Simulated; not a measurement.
# Al12H (slab): what the fields show

Input

```
crystal:
  lattice:
    - [5.7143028096, 0.0, 0.0]
    - [-2.8571514048, 4.948731398, 0.0]
    - [0.0, 0.0, 21.6016424764]
  atoms:
    - { symbol: Al, position: [0.3333333333, 0.1666666667, 0.1851711047] }
    - { symbol: Al, position: [0.3333333333, 0.6666666667, 0.1851711047] }
    - { symbol: Al, position: [0.8333333333, 0.1666666667, 0.1851711047] }
    - { symbol: Al, position: [0.8333333333, 0.6666666667, 0.1851711047] }
    - { symbol: Al, position: [0.1666666667, 0.3333333333, 0.291687374] }
    - { symbol: Al, position: [0.1666666667, 0.8333333333, 0.291687374] }
    - { symbol: Al, position: [0.6666666667, 0.3333333333, 0.291687374] }
    - { symbol: Al, position: [0.6666666667, 0.8333333333, 0.291687374] }
    - { symbol: Al, position: [0.0, 0.0, 0.3981939098] }
    - { symbol: Al, position: [0.0, 0.5, 0.3981939098] }
    - { symbol: Al, position: [0.5, 0.0, 0.3981939098] }
    - { symbol: Al, position: [0.5, 0.5, 0.3981939098] }
    - { symbol: H, position: [0.3888888889, -0.3888888889, 0.5171663446], spin: 1.0 }
basis:
  ecutwfc: 420
kpoints:
  mp_grid: { grid: [6, 6, 1] }
hamiltonian:
  xc: pbe
scf:
  occupations: { method: gaussian, width: 0.1 }
output:
  forces: true
  eigenvalues: true
  populations: true
  write_density: true
  write_potential: true
  elf: true
  volumetric_format: npy
magnetization:
  spin_polarized: true
efield:
  axis: 3
  dipole_correction: true
  ramp_width: 0.04
```

Run with:

```sh
dft run input.yaml --threads 4 --pin off --max-ram 12288MiB --backend cpu --events-out ev --progress --plain --runs-dir out
```

Not relaxed (largest force 0.9 eV/Å); spin-polarised.

All numbers below come from DFT PBE, scalar-relativistic, plane waves, PAW.

In a PAW calculation such maps are meaningful between the atoms, not at the nuclei.

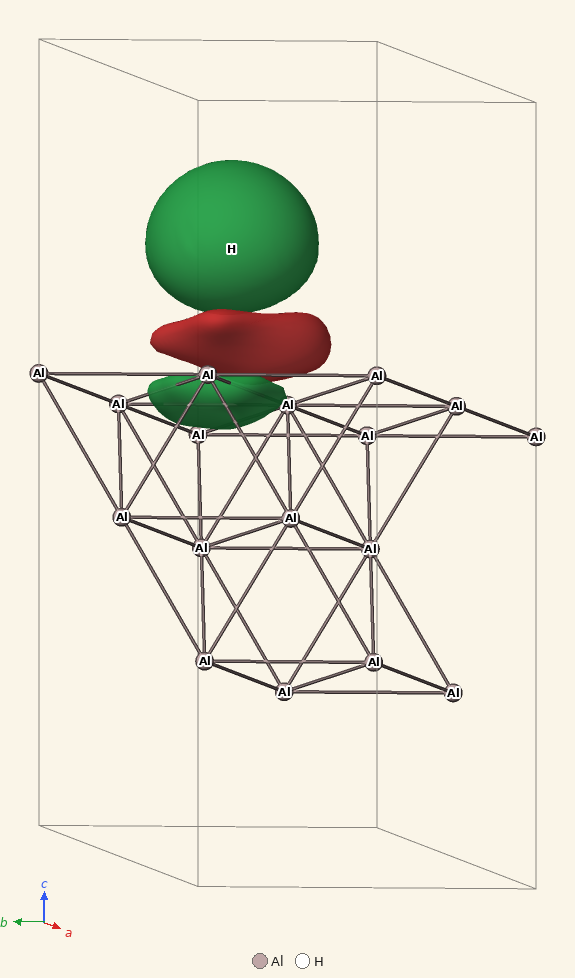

Figure 1. Isosurfaces of the magnetisation density (up minus down) at +0.005 (green) and −0.005 e/Å³ (red), seen at an oblique angle. Sticks mark near contacts.

Q: Which atoms carry the moments, and with what signs?

A: The spin density sits on H: +0.5 μB in one cell of 13 atoms: a single local moment. The cell of the calculation (13 atoms) carries 0.4 μB of net spin moment.

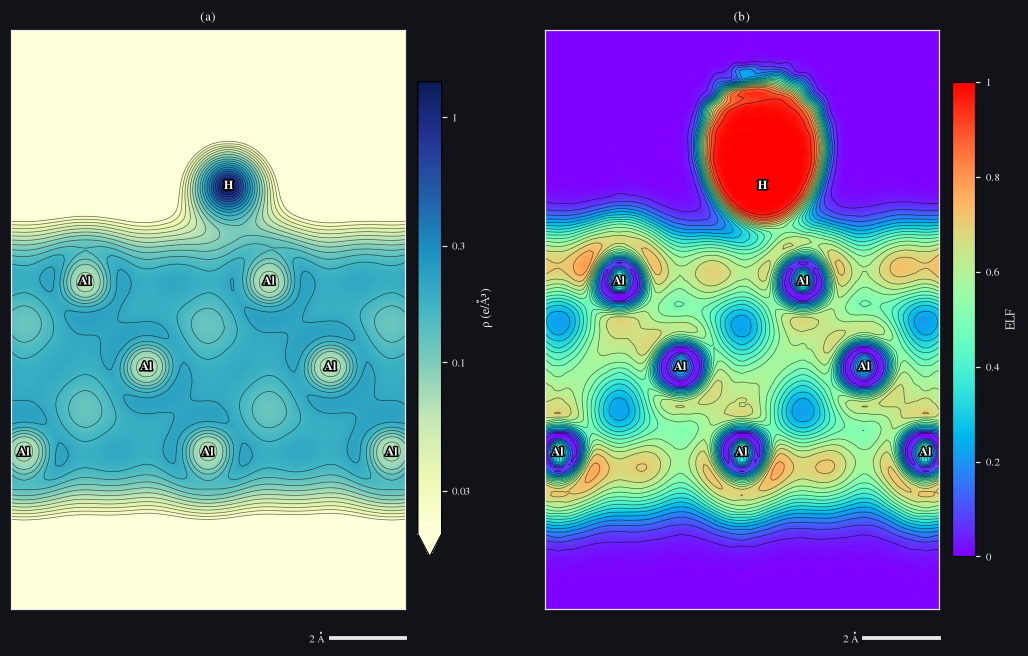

Figure 2. (a) valence electron density; (b) electron localisation function on the (110) plane of the calculation cell, a cut from vacuum to vacuum.

Q: Describe what can be read from this map.

A:
- The section cuts through Al and H sites.
- Al–H (2.80 Å): ρ at the midpoint is about 0.11 e/Å³; the ELF climbs to about 1 towards the hydrogen.
- Al–Al (2.83 Å): ρ is about 0.21 e/Å³ halfway; the ELF peaks at about 0.65 between the atoms.
- The density dies away to nearly zero in the vacuum.

Q: Does the calculation make it a metal, or give it a gap?

A: It is gapless in this calculation (a metal or semimetal).

The PBE single point behind this (13 atoms in its input) took 27 s of wall time on 4 threads of Arm Neoverse V1, with a peak memory of 1.1 GiB. The host was shared, so the time is rough. The program was a development build.
